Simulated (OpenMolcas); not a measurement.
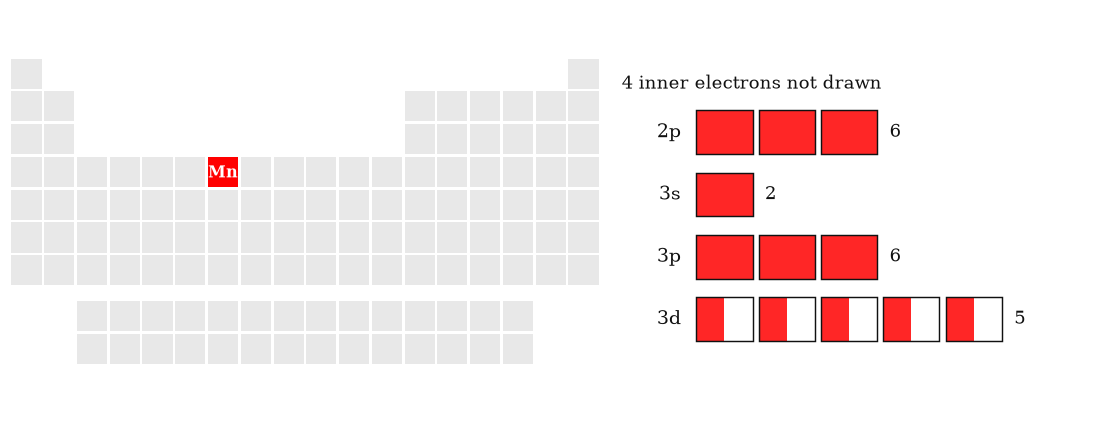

Figure 1. Left, the place of manganese in the periodic table; right, the outer shells of the leading configuration of the lowest level: a box for each of the 2l + 1 orbitals, shaded by the share of the shell that is filled, with the electron count at the right.

## Multiconfigurational calculation: Mn²⁺ (part 1 of 2)

Mn²⁺, among 4 point charges of −2 e at 1.8 Å, tetrahedron (Td), whose field is part of the energies. Computed at this level: state-averaged CASSCF, active space 5 electrons in the shell 3d, basis ANO-RCC-VTZP, DKH2 scalar Hamiltonian, spin-orbit coupling by RASSI with atomic mean-field integrals (OpenMolcas).

### Results in brief

- outcome: converged
- energy of the lowest spin-free term: −1161.34512 hartree
- energy of the lowest spin-orbit level: −1161.34518 hartree
- largest spread among components of a term: 0.0 cm⁻¹
- hardware: 1 thread of Arm Neoverse V2, 24 GiB of memory available, shared host
- wall time: 26 s

### Remarks

Without dynamic correlation the splittings between terms come out too large, often by 20 to 50 %. Limits: point charges lack covalency, field too small at true ligand charges.

### The input
```
&GATEWAY
Coord
1

Mn 0.0 0.0 0.0
Basis=ANO-RCC-VTZP
Group=NoSym
NoMove
AngMom=0.0 0.0 0.0
AMFI
XField
4 Angstrom 0
1.039230 1.039230 1.039230 -2.000000
1.039230 -1.039230 -1.039230 -2.000000
-1.039230 1.039230 -1.039230 -2.000000
-1.039230 -1.039230 1.039230 -2.000000
&SEWARD
&RASSCF
FileOrb=start.orb
Symmetry=1
Spin=6
nActEl=5 0 0
Inactive=9
Ras2=5
CIRoot=1 1 1
SDav=1
CIMx=300
Iter=120 100
PrWF=0.3
OrbListing=Nothing
MaxOrb=0
>>> COPY $Project.JobIph JOB001
&RASSCF
FileOrb=start.orb
Symmetry=1
Spin=4
nActEl=5 0 0
Inactive=9
Ras2=5
CIRoot=24 24 1
SDav=24
CIMx=300
Iter=120 100
PrWF=0.3
OrbListing=Nothing
MaxOrb=0
>>> COPY $Project.JobIph JOB002
&RASSCF
FileOrb=start.orb
Symmetry=1
Spin=2
nActEl=5 0 0
Inactive=9
Ras2=5
CIRoot=75 75 1
SDav=75
CIMx=300
Iter=120 100
PrWF=0.3
OrbListing=Nothing
MaxOrb=0
>>> COPY $Project.JobIph JOB003
&RASSI
NrOfJobIphs=3 1 24 75
1
1 2 3 4 5 6 7 8 9 10 11 12 13 14 15 16 17 18 19 20 21 22 23 24
1 2 3 4 5 6 7 8 9 10 11 12 13 14 15 16 17 18 19 20 21 22 23 24 25 26 27
28 29 30 31 32 33 34 35 36 37 38 39 40 41 42 43 44 45 46 47 48 49 50 51
52 53 54 55 56 57 58 59 60 61 62 63 64 65 66 67 68 69 70 71 72 73 74 75
IphNames
JOB001
JOB002
JOB003
EJob
SpinOrbit
DIPRint=1.0
SOCoupling=1000.0
Subsets=2
Property=9
'ANGMOM' 1 'ANGMOM' 2 'ANGMOM' 3 'MLTPL  1' 1 'MLTPL  1' 2 'MLTPL  1' 3
'AMFI' 1 'AMFI' 2 'AMFI' 3
SOProperty=3
'ANGMOM' 1 'ANGMOM' 2 'ANGMOM' 3
```

The file start.orb holds starting orbitals from an earlier step. A driver script formed the levels outside the program, from RASSI's spin-orbit matrix and the active-space energies, averaged over the components of each term or state.

Command:
```bash
OMP_NUM_THREADS=1 MOLCAS_MEM=1689 MOLCAS_PROJECT=a pymolcas a.inp > a.log  # once for each step of the input, in one work folder
```

### Output (extracts)
```
--- SEWARD ---
Basis set label: MN.ANO-RCC...6S5P3D2F1G.

      Electronic valence basis set:
      ------------------
      Associated Effective Charge  25.000000 au
      Associated Actual Charge     25.000000 au
      Nuclear Model: Point charge

      Shell  nPrim  nBasis  Cartesian Spherical Contaminant
         s      21       6        X
         p      15       5        X
         d      10       3                 X
         f       6       2                 X
         g       4       1                 X
                  Relativistic Douglas-Kroll-Hess integrals:
                    - DKH order of Hamiltonian: 2
                    - DKH order of Properties : 0
                  Atomic mean-field integrals
--- RASSCF ---
Wave function specifications:
      -----------------------------

      Number of closed shell electrons          18
      Number of electrons in active shells       5
      Max number of holes in RAS1 space          0
      Max nr of electrons in RAS3 space          0
      Number of inactive orbitals                9
      Number of active orbitals                  5
      Number of secondary orbitals              45
      Spin quantum number                      2.5
      State symmetry                             1
Orbital specifications:
      -----------------------

      Symmetry species                           1
                                                 a
      Frozen orbitals                            0
      Inactive orbitals                          9
      Active orbitals                            5
      RAS1 orbitals                              0
      RAS2 orbitals                              5
      RAS3 orbitals                              0
      Secondary orbitals                        45
      Deleted orbitals                           0
      Number of basis functions                 59
      Number of CSFs                             1
      Number of root(s) required                 1
      Iter CI   SX   CI       RASSCF       Energy    max ROT     max BLB   max BLB  Level Ln srch  Step   QN
          iter iter root      energy       change     param      element    value   shift minimum  type update
 Nr of preliminary CI iterations:   1
      Total energies have been shifted. Add                -1000.00 au
        1   1   14    1  -161.29593362    0.00E+00  -6.80E-02   11  28 1  9.80E-02*  0.40   0.00    SX    NO
        2   1   14    1  -161.33591743   -4.00E-02*  4.40E-02    7  21 1  7.19E-02*  0.48   0.00    SX    NO
        3   1   12    1  -161.34283895   -6.92E-03* -1.42E-02    9  23 1 -3.43E-02*  0.43   0.00    SX    NO
        4   1   13    1  -161.34448423   -1.65E-03*  1.22E-02    7  21 1  1.50E-02*  0.45   0.00    SX    NO
        5   1   13    1  -161.34492770   -4.43E-04* -5.39E-03    7  21 1 -1.07E-02*  0.43   0.88    QN   YES
        6   1   12    1  -161.34508497   -1.57E-04* -3.28E-03    8  22 1 -3.31E-03*  0.44   1.62    LS   YES
        7   1   11    1  -161.34511161   -2.66E-05*  1.14E-03   10  27 1 -1.38E-03*  0.44   1.01    QN   YES
        8   1   10    1  -161.34511779   -6.18E-06* -5.11E-04   10  27 1 -3.87E-04*  0.43   1.33    QN   YES
        9   1    9    1  -161.34511868   -8.94E-07*  1.00E-04   14  31 1  1.03E-04*  0.43   1.15    QN   YES
       10   1    8    1  -161.34511873   -4.24E-08*  1.24E-05   13  22 1  1.46E-05   0.43   1.15    QN   YES
       11   1    7    1  -161.34511873   -1.80E-09   3.10E-06    7  11 1 -3.17E-06   0.43   1.15    QN   YES
      Convergence after 11 iterations
       12   1    7    1  -161.34511873   -8.19E-11   3.10E-06    9  23 1  8.47E-07   0.43   1.15    QN   YES
      Natural orbitals and occupation numbers for root  1
      sym 1:   1.000000   1.000000   1.000000   1.000000   1.000000
::    RASSCF root number  1 Total energy:  -1161.34511873
--- RASSCF ---
Wave function specifications:
      -----------------------------

      Number of closed shell electrons          18
      Number of electrons in active shells       5
      Max number of holes in RAS1 space          0
      Max nr of electrons in RAS3 space          0
      Number of inactive orbitals                9
      Number of active orbitals                  5
      Number of secondary orbitals              45
      Spin quantum number                      1.5
      State symmetry                             1
Orbital specifications:
      -----------------------

      Symmetry species                           1
                                                 a
      Frozen orbitals                            0
      Inactive orbitals                          9
      Active orbitals                            5
      RAS1 orbitals                              0
      RAS2 orbitals                              5
      RAS3 orbitals                              0
      Secondary orbitals                        45
      Deleted orbitals                           0
      Number of basis functions                 59
      Number of CSFs                            24
      Number of root(s) required                24
      Iter CI   SX   CI       RASSCF       Energy    max ROT     max BLB   max BLB  Level Ln srch  Step   QN
          iter iter root      energy       change     param      element    value   shift minimum  type update
 Nr of preliminary CI iterations:   1
      Total energies have been shifted. Add                -1000.00 au
        1   1   13    0  -161.16568853    0.00E+00   2.06E-02   12  29 1 -2.32E-02*  0.43   0.00    SX    NO
        2   1   13    0  -161.16812336   -2.43E-03* -3.37E-03    7  22 1 -2.85E-02*  0.40   0.00    SX    NO
        3   1   13    0  -161.16855419   -4.31E-04* -6.04E-03    7  22 1  6.95E-03*  0.41   0.00    SX    NO
        4   1   12    0  -161.16866473   -1.11E-04* -2.57E-03    7  22 1 -8.06E-03*  0.40   0.00    SX    NO
        5   1   12    0  -161.16869979   -3.51E-05*  1.41E-03    7  22 1  3.42E-03*  0.40   0.69    QN   YES
        6   1   10    0  -161.16871630   -1.65E-05*  1.09E-03   10  20 1  4.01E-04*  0.40   1.24    QN   YES
        7   1   10    0  -161.16871875   -2.45E-06*  5.17E-04   12  29 1  2.73E-04*  0.40   1.39    QN   YES
        8   1    8    0  -161.16871916   -4.12E-07*  7.87E-05   14  31 1  8.77E-05   0.40   1.12    QN   YES
        9   1    7    0  -161.16871918   -1.51E-08*  1.68E-05   14  31 1  1.61E-05   0.40   1.19    QN   YES
       10   1    5    0  -161.16871918   -8.93E-10   2.70E-06    7  22 1  5.02E-06   0.40   1.13    QN   YES
      Convergence after 10 iterations
       11   1    5    0  -161.16871918   -3.37E-11   2.70E-06    6  17 1 -6.79E-07   0.40   1.13    QN   YES
      Natural orbitals and occupation numbers for root  1
      sym 1:   0.986656   0.902929   1.474213   0.534410   1.101792
      Natural orbitals and occupation numbers for root  2
      sym 1:   0.988632   0.532696   1.101506   0.902581   1.474585
      Natural orbitals and occupation numbers for root  3
      sym 1:   0.467524   1.037691   1.534915   0.971483   0.988387
::    RASSCF root number  1 Total energy:  -1161.20729260
::    RASSCF root number  2 Total energy:  -1161.20729260
::    RASSCF root number  3 Total energy:  -1161.20729260
::    RASSCF root number  4 Total energy:  -1161.20694382
::    RASSCF root number  5 Total energy:  -1161.20694382
::    RASSCF root number  6 Total energy:  -1161.20694382
::    RASSCF root number  7 Total energy:  -1161.20568609
::    RASSCF root number  8 Total energy:  -1161.20428711
::    RASSCF root number  9 Total energy:  -1161.20428711
::    RASSCF root number 10 Total energy:  -1161.18124272
::    RASSCF root number 11 Total energy:  -1161.18124272
::    RASSCF root number 12 Total energy:  -1161.18124272
::    RASSCF root number 13 Total energy:  -1161.17402893
::    RASSCF root number 14 Total energy:  -1161.17402893
::    RASSCF root number 15 Total energy:  -1161.17402893
::    RASSCF root number 16 Total energy:  -1161.17038267
::    RASSCF root number 17 Total energy:  -1161.17038267
::    RASSCF root number 18 Total energy:  -1161.11475865
::    RASSCF root number 19 Total energy:  -1161.11475865
::    RASSCF root number 20 Total energy:  -1161.11475865
::    RASSCF root number 21 Total energy:  -1161.11109710
::    RASSCF root number 22 Total energy:  -1161.11109710
::    RASSCF root number 23 Total energy:  -1161.11109710
::    RASSCF root number 24 Total energy:  -1161.10814321
--- RASSCF ---
Wave function specifications:
      -----------------------------

      Number of closed shell electrons          18
      Number of electrons in active shells       5
      Max number of holes in RAS1 space          0
      Max nr of electrons in RAS3 space          0
      Number of inactive orbitals                9
      Number of active orbitals                  5
      Number of secondary orbitals              45
      Spin quantum number                      0.5
      State symmetry                             1
Orbital specifications:
      -----------------------

      Symmetry species                           1
                                                 a
      Frozen orbitals                            0
      Inactive orbitals                          9
      Active orbitals                            5
      RAS1 orbitals                              0
      RAS2 orbitals                              5
      RAS3 orbitals                              0
      Secondary orbitals                        45
      Deleted orbitals                           0
      Number of basis functions                 59
      Number of CSFs                            75
      Number of root(s) required                75
      Iter CI   SX   CI       RASSCF       Energy    max ROT     max BLB   max BLB  Level Ln srch  Step   QN
          iter iter root      energy       change     param      element    value   shift minimum  type update
 Nr of preliminary CI iterations:   1
      Total energies have been shifted. Add                -1000.00 au
        1   1   12    0  -161.06474625    0.00E+00  -1.33E-02   10  27 1 -1.24E-02*  0.40   0.00    SX    NO
        2   1   13    0  -161.06565225   -9.06E-04* -2.37E-03    7  23 1 -1.93E-02*  0.38   0.00    SX    NO
        3   1   12    0  -161.06581535   -1.63E-04*  4.19E-03    7  23 1  6.34E-03*  0.38   0.00    SX    NO
        4   1   12    0  -161.06586376   -4.84E-05* -1.55E-03    7  23 1 -6.51E-03*  0.38   0.00    SX    NO
        5   1   12    0  -161.06588168   -1.79E-05*  9.57E-04    7  23 1  3.45E-03*  0.38   0.63    QN   YES
        6   1   10    0  -161.06589375   -1.21E-05*  4.95E-04   10  20 1  2.29E-04*  0.38   1.08    QN   YES
        7   1   10    0  -161.06589445   -6.96E-07*  3.78E-04    7  23 1 -1.43E-04*  0.38   1.77    LS   YES
        8   1    9    0  -161.06589461   -1.61E-07* -8.27E-05    7  23 1 -2.15E-04*  0.38   1.00    QN   YES
        9   1    7    0  -161.06589467   -6.12E-08* -2.54E-05   12  29 1  2.54E-05   0.38   1.20    QN   YES
       10   1    6    0  -161.06589467   -2.73E-09  -3.92E-06    7  23 1  8.06E-06   0.38   1.10    QN   YES
      Convergence after 10 iterations
       11   1    6    0  -161.06589467   -1.12E-10  -3.92E-06    7  23 1  2.66E-06   0.38   1.10    QN   YES
      Natural orbitals and occupation numbers for root  1
      sym 1:   0.841059   1.238411   1.238411   0.841059   0.841059
      Natural orbitals and occupation numbers for root  2
      sym 1:   0.661795   1.321867   1.402173   0.661981   0.952184
      Natural orbitals and occupation numbers for root  3
      sym 1:   0.636804   0.636150   1.367327   0.977516   1.382203
::    RASSCF root number  1 Total energy:  -1161.14990246
::    RASSCF root number  2 Total energy:  -1161.14900340
::    RASSCF root number  3 Total energy:  -1161.14900340
::    RASSCF root number  4 Total energy:  -1161.14900340
::    RASSCF root number  5 Total energy:  -1161.14764772
::    RASSCF root number  6 Total energy:  -1161.14764772
::    RASSCF root number  7 Total energy:  -1161.14764772
::    RASSCF root number  8 Total energy:  -1161.14764761
::    RASSCF root number  9 Total energy:  -1161.14764761
::    RASSCF root number 10 Total energy:  -1161.14764761
::    RASSCF root number 11 Total energy:  -1161.14715472
::    RASSCF root number 12 Total energy:  -1161.14715472
::    RASSCF root number 13 Total energy:  -1161.14613716
::    RASSCF root number 14 Total energy:  -1161.12676180
::    RASSCF root number 15 Total energy:  -1161.12676180
::    RASSCF root number 16 Total energy:  -1161.12676180
::    RASSCF root number 17 Total energy:  -1161.12160678
::    RASSCF root number 18 Total energy:  -1161.12160678
::    RASSCF root number 19 Total energy:  -1161.11753345
::    RASSCF root number 20 Total energy:  -1161.11558211
::    RASSCF root number 21 Total energy:  -1161.11558211
::    RASSCF root number 22 Total energy:  -1161.11558211
::    RASSCF root number 23 Total energy:  -1161.11164329
::    RASSCF root number 24 Total energy:  -1161.11164329
::    RASSCF root number 25 Total energy:  -1161.11164329
::    RASSCF root number 26 Total energy:  -1161.10347545
::    RASSCF root number 27 Total energy:  -1161.10347544
::    RASSCF root number 28 Total energy:  -1161.10347544
::    RASSCF root number 29 Total energy:  -1161.10142458
::    RASSCF root number 30 Total energy:  -1161.10142458
```

(Continued in part 2.)
